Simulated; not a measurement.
# CH5 (doublet): a spread of methods, bases and active spaces at distance C1–H5 along a hydrogen transfer = 1.369 Å

Aim: run CH5 (doublet) at one geometry under a spread of methods, basis sets, frozen cores, active spaces and options, and see what each costs and gives.

Computed with an electronic-structure code, Gaussian basis. Level: the settings change from run to run.

## 1. The system

The geometry derives from fragments relaxed apart (PBE0/def2-TZVP) and kept rigid, so it is no stationary point. A hydrogen atom is moved between rigid fragments.

6 atoms, charge 0, spin multiplicity 2.

Atoms are counted from 1 here; the program's logs count them from 0.

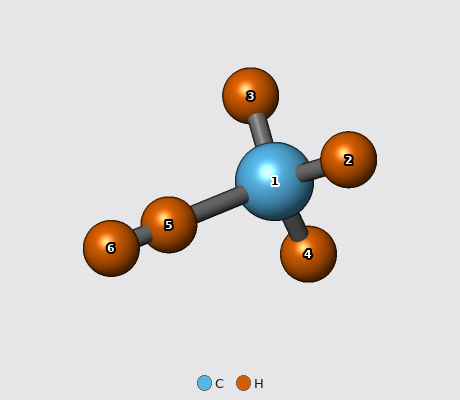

The structure; carbon blue, hydrogen orange; atoms are numbered from 1 in the order of the file.

## 2. NEVPT2(3,2)/cc-pVDZ

Input file in.yaml:

```yaml
crystal:
  periodic: [false, false, false]
  atoms:
    - {symbol: C, position_ang: [-0.141486, 0.000000, 0.000000]}
    - {symbol: H, position_ang: [-0.504691, 1.027301, 0.000000]}
    - {symbol: H, position_ang: [-0.504691, -0.513650, 0.889668]}
    - {symbol: H, position_ang: [-0.504691, -0.513650, -0.889669]}
    - {symbol: H, position_ang: [1.227514, 0.000000, 0.000000]}
    - {symbol: H, position_ang: [1.972514, 0.000000, 0.000000]}
basis:
  gaussian: {orbitals: cc-pVDZ}
magnetization: {spin_polarized: false, initial_magnetization: 1}
correlation: {method: sc_nevpt2, electrons: outside_noble_gas, active_space: {window: {electrons: 3, orbitals: 2}, states: [{multiplicity: 2, weights: [1, 0.5]}]}}
output: {forces: true}
```

Started as:

```console
> dft run in.yaml --threads 1 --pin off --events-out ev --progress --plain --max-ram 2393MiB
```

Standard output:

```text
Functional definition: HF
  name "HF"
  cite "Fock, Z. Phys. 61, 126 (1930) doi:10.1007/BF01340294"
  parent pbe
  exchange = exact_x
  correlation = 0
705 factors; integrals over basis functions are off by at most 1.4e-7 eV
mean field evaluation 1: about -1104.9711 eV, gradient 1.5e1 eV
mean field evaluation 2: about -1104.9708 eV, gradient 1.5e1 eV
mean field evaluation 4: about -1105.8203 eV, gradient 1.8e0 eV
mean field evaluation 8: about -1105.8408 eV, gradient 2.9e-2 eV
mean field -1105.84085499 eV, -40.6389018549 hartree, gradient 6.8e-7 eV, S^2 0.750000; 0 other end points of the search recorded, 0 dependent functions left out
reference -1105.84085499 eV, -40.6389018549 hartree; 6, 5 occupied and 33, 34 virtual orbitals, 705 factors
state -1105.75379446 eV, -40.6357024397 hartree
state -1098.02478736 eV, -40.3516666674 hartree
state -1105.75379446 eV, -40.6357024397 hartree; corrected -1110.52566445 eV, -40.8110654271 hartree
state -1098.02478736 eV, -40.3516666674 hartree; corrected -1103.03774025 eV, -40.5358892884 hartree
the calculation of the forces begins
Total energy: -1108.02968971 eV, -40.7193400475 hartree
Atom 0 at    -0.141486     0.000000     0.000000 Å, force    -1.425923    -1.926339    -0.000000 eV/Å
Atom 1 at    -0.504691     1.027301     0.000000 Å, force    -0.779935     1.341508     0.000000 eV/Å
Atom 2 at    -0.504691    -0.513650     0.889668 Å, force    -0.082795     0.297357     0.934143 eV/Å
Atom 3 at    -0.504691    -0.513650    -0.889669 Å, force    -0.082795     0.297357    -0.934143 eV/Å
Atom 4 at     1.227514     0.000000     0.000000 Å, force    -1.973172    -0.010694    -0.000000 eV/Å
Atom 5 at     1.972514     0.000000     0.000000 Å, force     4.344620     0.000811    -0.000000 eV/Å
Dipole moment:    -0.376732     0.048223     0.000000 e Å
```

Wall time 0.84 s (1 thread of Intel Xeon 6975P-C, shared host).

From the report: 2 determinants; active occupations 1.67, 1.33.

## 3. CCSDT on ROHF/6-31G

in.yaml: that of step 2 with these lines changed.

```diff
@@ -10,5 +10,5 @@
 basis:
-  gaussian: {orbitals: cc-pVDZ}
+  gaussian: {orbitals: 6-31G}
 magnetization: {spin_polarized: false, initial_magnetization: 1}
-correlation: {method: sc_nevpt2, electrons: outside_noble_gas, active_space: {window: {electrons: 3, orbitals: 2}, states: [{multiplicity: 2, weights: [1, 0.5]}]}}
-output: {forces: true}
+correlation: {method: ccsdt, electrons: valence}
+scf: {lower_state_search: off}
```

The command is unchanged.

Standard output, shortened:

```text
Functional definition: HF
  name "HF"
  cite "Fock, Z. Phys. 61, 126 (1930) doi:10.1007/BF01340294"
  parent pbe
[...]
437 factors; integrals over basis functions are off by at most 1.5e-7 eV
[...]
mean field -1105.33705695 eV, -40.6203876184 hartree, gradient 8.0e-6 eV, S^2 0.750000; 0 other end points of the search recorded, 0 dependent functions left out
1 core orbitals not correlated: weight in the atoms' cores, before any rotation towards them, 1.000 or more for the frozen orbitals, at most 0.000 for the correlated occupied ones
reference -1105.33705695 eV, -40.6203876184 hartree; 5, 4 occupied and 13, 14 virtual orbitals, 437 factors
second order -2.81342002 eV of doubles, -0.10609093 eV of singles
cycle   1  -3.35282422 eV  change   -4.3e-1 eV  update   5.3e-2
[...]
cycle  13  -3.63351935 eV  change    4.1e-7 eV  update   2.2e-7
Total energy: -1108.97057629 eV, -40.7539169916 hartree
Checks for a lower state left out: stability, starts, cluster_reference, orbital_swaps, neighbouring_geometries, increment
```

Run time: 1 s. Hardware: 1 thread of Intel Xeon 6975P-C, shared host.

From the report: correlation -3.6335 eV; T1 0.021; largest double amplitude 0.07.

## 4. CCSD(T) on ROHF/cc-pVDZ

in.yaml: that of step 3 with these lines changed.

```diff
@@ -10,5 +10,5 @@
 basis:
-  gaussian: {orbitals: 6-31G}
+  gaussian: {orbitals: cc-pVDZ}
 magnetization: {spin_polarized: false, initial_magnetization: 1}
-correlation: {method: ccsdt, electrons: valence}
-scf: {lower_state_search: off}
+correlation: {method: ccsd_t, electrons: outside_noble_gas}
+scf: {lower_state_search: full}
```

The command is unchanged.

Standard output, shortened:

```text
Functional definition: HF
  name "HF"
  cite "Fock, Z. Phys. 61, 126 (1930) doi:10.1007/BF01340294"
  parent pbe
[...]
346 factors; integrals over basis functions are off by at most 1.1e-3 eV
[...]
mean field -1105.84084688 eV, -40.6389015571 hartree, gradient 6.8e-7 eV, S^2 0.750000; 3 other end points of the search recorded, 0 dependent functions left out
[...]
1 core orbitals not correlated: weight in the atoms' cores, before any rotation towards them, 1.000 or more for the frozen orbitals, at most 0.000 for the correlated occupied ones
reference -1105.84084688 eV, -40.6389015571 hartree; 5, 4 occupied and 33, 34 virtual orbitals, 346 factors
second order -4.65376444 eV of doubles, -0.11573472 eV of singles
cycle   1  -5.33231225 eV  change   -5.6e-1 eV  update   5.1e-2
[...]
cycle   9  -5.54748711 eV  change    2.8e-6 eV  update   4.1e-6
perturbative correction -0.11214961 eV, -0.0041214220 hartree
Total energy: -1111.50048360 eV, -40.8468893702 hartree
```

Run time: 0.87 s. Hardware: 1 thread of Intel Xeon 6975P-C, shared host.

From the report: correlation -5.6596 eV; T1 0.021; largest double amplitude 0.04.

## 5. CISDTQ/STO-3G

in.yaml: that of step 4 with these lines changed.

```diff
@@ -10,5 +10,4 @@
 basis:
-  gaussian: {orbitals: cc-pVDZ}
+  gaussian: {orbitals: STO-3G}
 magnetization: {spin_polarized: false, initial_magnetization: 1}
-correlation: {method: ccsd_t, electrons: outside_noble_gas}
-scf: {lower_state_search: full}
+correlation: {active_space: {ras: {orbitals: [4, 1, 4], electrons: 9, max_holes: 4, max_particles: 4}, fixed_orbitals: true}}
```

Launched as before.

Standard output:

```text
Functional definition: HF
  name "HF"
  cite "Fock, Z. Phys. 61, 126 (1930) doi:10.1007/BF01340294"
  parent pbe
  exchange = exact_x
  correlation = 0
129 factors; integrals over basis functions are off by at most 8.1e-6 eV
mean field evaluation 1: about -1092.0349 eV, gradient 6.1e0 eV
mean field evaluation 2: about -1092.0910 eV, gradient 6.0e0 eV
mean field evaluation 4: about -1092.3846 eV, gradient 6.5e-1 eV
mean field evaluation 8: about -1092.3892 eV, gradient 6.0e-5 eV
mean field -1092.38915531 eV, -40.1445610098 hartree, gradient 3.1e-6 eV, S^2 0.750000; 0 other end points of the search recorded, 0 dependent functions left out
reference -1092.38915531 eV, -40.1445610098 hartree; 6, 5 occupied and 4, 5 virtual orbitals, 129 factors
state -1094.81805124 eV, -40.2338212888 hartree
Total energy: -1094.81805124 eV, -40.2338212888 hartree
```

Wall time 0.27 s (1 thread of Intel Xeon 6975P-C, shared host).

From the report: 4,777 determinants.

## 6. MP2 on ROHF/STO-3G

in.yaml: that of step 5 with these lines changed.

```diff
@@ -12,2 +12,3 @@
 magnetization: {spin_polarized: false, initial_magnetization: 1}
-correlation: {active_space: {ras: {orbitals: [4, 1, 4], electrons: 9, max_holes: 4, max_particles: 4}, fixed_orbitals: true}}
+correlation: {method: mp2, electrons: outside_noble_gas}
+output: {forces: true}
```

The command is unchanged.

Standard output, shortened:

```text
Functional definition: HF
  name "HF"
  cite "Fock, Z. Phys. 61, 126 (1930) doi:10.1007/BF01340294"
  parent pbe
[...]
129 factors; integrals over basis functions are off by at most 8.1e-6 eV
[...]
mean field -1092.38915531 eV, -40.1445610098 hartree, gradient 3.1e-6 eV, S^2 0.750000; 0 other end points of the search recorded, 0 dependent functions left out
[...]
1 core orbitals not correlated: weight in the atoms' cores, before any rotation towards them, 1.000 or more for the frozen orbitals, at most 0.000 for the correlated occupied ones
reference -1092.38915531 eV, -40.1445610098 hartree; 5, 4 occupied and 4, 5 virtual orbitals, 129 factors
second order -1.58572512 eV of doubles, -0.09049725 eV of singles
[...]
Total energy: -1094.06537768 eV, -40.2061610456 hartree
Atom 0 at    -0.141486     0.000000     0.000000 Å, force    -3.042989     0.000022     0.000000 eV/Å
Atom 1 at    -0.504691     1.027301     0.000000 Å, force     0.293563     0.599201    -0.000000 eV/Å
Atom 2 at    -0.504691    -0.513650     0.889668 Å, force     0.293556    -0.299611     0.518938 eV/Å
Atom 3 at    -0.504691    -0.513650    -0.889669 Å, force     0.293556    -0.299611    -0.518938 eV/Å
Atom 4 at     1.227514     0.000000     0.000000 Å, force    -0.663245    -0.000000    -0.000000 eV/Å
Atom 5 at     1.972514     0.000000     0.000000 Å, force     2.825558    -0.000000    -0.000000 eV/Å
Dipole moment:    -0.102130     0.000000     0.000000 e Å
```

Wall time 0.09 s (1 thread of Intel Xeon 6975P-C, shared host).

## 7. CCSD(T) on ROHF/def2-mTZVP

in.yaml: that of step 6 with these lines changed.

```diff
@@ -10,5 +10,5 @@
 basis:
-  gaussian: {orbitals: STO-3G}
+  gaussian: {orbitals: def2-mTZVP}
 magnetization: {spin_polarized: false, initial_magnetization: 1}
-correlation: {method: mp2, electrons: outside_noble_gas}
-output: {forces: true}
+correlation: {method: ccsd_t, electrons: valence}
+accuracy: high
```

Launched as before.

Standard output, shortened:

```text
Functional definition: HF
  name "HF"
  cite "Fock, Z. Phys. 61, 126 (1930) doi:10.1007/BF01340294"
  parent pbe
[...]
692 factors; integrals over basis functions are off by at most 6.9e-9 eV
[...]
mean field -1106.01390022 eV, -40.6452611498 hartree, gradient 1.8e-8 eV, S^2 0.750000; 0 other end points of the search recorded, 0 dependent functions left out
1 core orbitals not correlated: weight in the atoms' cores, before any rotation towards them, 1.000 or more for the frozen orbitals, at most 0.000 for the correlated occupied ones
reference -1106.01390022 eV, -40.6452611498 hartree; 5, 4 occupied and 28, 29 virtual orbitals, 692 factors
second order -3.99228256 eV of doubles, -0.12002665 eV of singles
cycle   1  -4.56022383 eV  change   -4.4e-1 eV  update   5.7e-2
[...]
cycle  20  -4.80302093 eV  change   4.2e-10 eV  update  5.1e-10
perturbative correction -0.10738209 eV, -0.0039462191 hartree
Total energy: -1110.92430324 eV, -40.8257151326 hartree
```

Run time: 1.1 s. Hardware: 1 thread of Intel Xeon 6975P-C, shared host.

From the report: correlation -4.9104 eV; T1 0.023; largest double amplitude 0.04.

## 8. CCSD on UHF/6-31++G**

in.yaml: that of step 7 with these lines changed.

```diff
@@ -10,5 +10,5 @@
 basis:
-  gaussian: {orbitals: def2-mTZVP}
-magnetization: {spin_polarized: false, initial_magnetization: 1}
-correlation: {method: ccsd_t, electrons: valence}
-accuracy: high
+  gaussian: {orbitals: "6-31++G**"}
+magnetization: {spin_polarized: true, initial_magnetization: 1}
+correlation: {method: ccsd, electrons: outside_noble_gas}
+output: {forces: true}
```

Launched as before.

Standard output, shortened:

```text
Functional definition: HF
  name "HF"
  cite "Fock, Z. Phys. 61, 126 (1930) doi:10.1007/BF01340294"
  parent pbe
[...]
458 factors; integrals over basis functions are off by at most 1.2e-3 eV
[...]
mean field -1106.19955763 eV, -40.6520839341 hartree, gradient 6.7e-6 eV, S^2 0.773439; 0 other end points of the search recorded, 0 dependent functions left out
1 core orbitals not correlated: weight in the atoms' cores, before any rotation towards them, 1.000 or more for the frozen orbitals, at most 0.000 for the correlated occupied ones
reference -1106.19955763 eV, -40.6520839341 hartree; 5, 4 occupied and 43, 44 virtual orbitals, 458 factors
second order -4.57536743 eV of doubles, -0.00000000 eV of singles
cycle   1  -5.08680486 eV  change   -5.1e-1 eV  update   5.0e-2
[...]
cycle  10  -5.30567777 eV  change   -7.2e-7 eV  update   3.2e-6
[...]
Total energy: -1111.50523540 eV, -40.8470639958 hartree
Atom 0 at    -0.141486     0.000000     0.000000 Å, force    -2.702956     0.000017    -0.000000 eV/Å
Atom 1 at    -0.504691     1.027301     0.000000 Å, force     0.494276     0.125634     0.000000 eV/Å
Atom 2 at    -0.504691    -0.513650     0.889668 Å, force     0.494271    -0.062825     0.108813 eV/Å
Atom 3 at    -0.504691    -0.513650    -0.889669 Å, force     0.494271    -0.062825    -0.108813 eV/Å
Atom 4 at     1.227514     0.000000     0.000000 Å, force    -2.059580    -0.000000     0.000000 eV/Å
Atom 5 at     1.972514     0.000000     0.000000 Å, force     3.279719    -0.000000     0.000000 eV/Å
Dipole moment:    -0.137183    -0.000000    -0.000000 e Å
```

It took 2.9 s on 1 thread of Intel Xeon 6975P-C, shared host.

From the report: ⟨S²⟩ of the determinant 0.773 (pure doublet: 0.75); correlation -5.3057 eV; T1 0.013; largest double amplitude 0.04.

## 9. CCSDT on ROHF/cc-pVDZ

in.yaml: that of step 8 with these lines changed.

```diff
@@ -10,5 +10,5 @@
 basis:
-  gaussian: {orbitals: "6-31++G**"}
-magnetization: {spin_polarized: true, initial_magnetization: 1}
-correlation: {method: ccsd, electrons: outside_noble_gas}
+  gaussian: {orbitals: cc-pVDZ}
+magnetization: {spin_polarized: false, initial_magnetization: 1}
+correlation: {method: ccsdt, electrons: valence, diis_vectors: 1}
 output: {forces: true}
```

Launched as before.

Standard output, shortened:

```text
Functional definition: HF
  name "HF"
  cite "Fock, Z. Phys. 61, 126 (1930) doi:10.1007/BF01340294"
  parent pbe
[...]
705 factors; integrals over basis functions are off by at most 1.4e-7 eV
[...]
mean field -1105.84085499 eV, -40.6389018549 hartree, gradient 6.8e-7 eV, S^2 0.750000; 0 other end points of the search recorded, 0 dependent functions left out
1 core orbitals not correlated: weight in the atoms' cores, before any rotation towards them, 1.000 or more for the frozen orbitals, at most 0.000 for the correlated occupied ones
reference -1105.84085499 eV, -40.6389018549 hartree; 5, 4 occupied and 33, 34 virtual orbitals, 705 factors
second order -4.65377897 eV of doubles, -0.11573454 eV of singles
cycle   1  -5.33229186 eV  change   -5.6e-1 eV  update   5.7e-2
[...]
cycle  19  -5.67373867 eV  change   -2.0e-7 eV  update   3.9e-7
[...]
Total energy: -1111.51459366 eV, -40.8474079053 hartree
Atom 0 at    -0.141486     0.000000     0.000000 Å, force    -2.121331     0.000017    -0.000000 eV/Å
Atom 1 at    -0.504691     1.027301     0.000000 Å, force     0.282215     0.655664    -0.000000 eV/Å
Atom 2 at    -0.504691    -0.513650     0.889668 Å, force     0.282210    -0.327841     0.567834 eV/Å
Atom 3 at    -0.504691    -0.513650    -0.889669 Å, force     0.282210    -0.327841    -0.567834 eV/Å
Atom 4 at     1.227514     0.000000     0.000000 Å, force    -2.814496    -0.000000    -0.000000 eV/Å
Atom 5 at     1.972514     0.000000     0.000000 Å, force     4.089192    -0.000000    -0.000000 eV/Å
Dipole moment:    -0.138266    -0.000000    -0.000000 e Å
```

Wall time 35 s (1 thread of Intel Xeon 6975P-C, shared host); peak memory 0.82 GiB.

From the report: correlation -5.6737 eV; T1 0.021; largest double amplitude 0.05.

## 10. The runs in one table

Where basis and cores are those of an earlier UCCSDT(Q)/cc-pVDZ run (-1111.5192 eV), and the state is the same kind, the miss against it is given.

```csv
level,correlated,functions,energy (eV),from UCCSDT(Q) (meV),time
"NEVPT2(3,2)/cc-pVDZ (mean of several states)",outside noble gas,39,-1108.0297,,0.84 s
CCSDT on ROHF/6-31G,valence,19,-1108.9706,,1 s
CCSD(T) on ROHF/cc-pVDZ,outside noble gas,39,-1111.5005,18.7,0.87 s
CISDTQ/STO-3G,outside noble gas,10,-1094.8181,,0.27 s
MP2 on ROHF/STO-3G,outside noble gas,10,-1094.0654,,0.09 s
CCSD(T) on ROHF/def2-mTZVP,valence,34,-1110.9243,,1.1 s
CCSD on UHF/6-31++G**,outside noble gas,49,-1111.5052,,2.9 s
CCSDT on ROHF/cc-pVDZ,valence,39,-1111.5146,4.6,35 s
```

## 11. What came out

| quantity | value |
| --- | --- |
| runs | 8 |
| quickest | MP2 on ROHF/STO-3G, 0.09 s |
| slowest | CCSDT on ROHF/cc-pVDZ, 35 s |
| nearest to UCCSDT(Q) | CCSDT on ROHF/cc-pVDZ (+4.6 meV) |

In words: Total energies in different bases or with other cores can't be set against each other. CCSDT on ROHF/cc-pVDZ took 383 times as long as MP2 on ROHF/STO-3G. Among the comparable runs the misses span +5 to +19 meV.
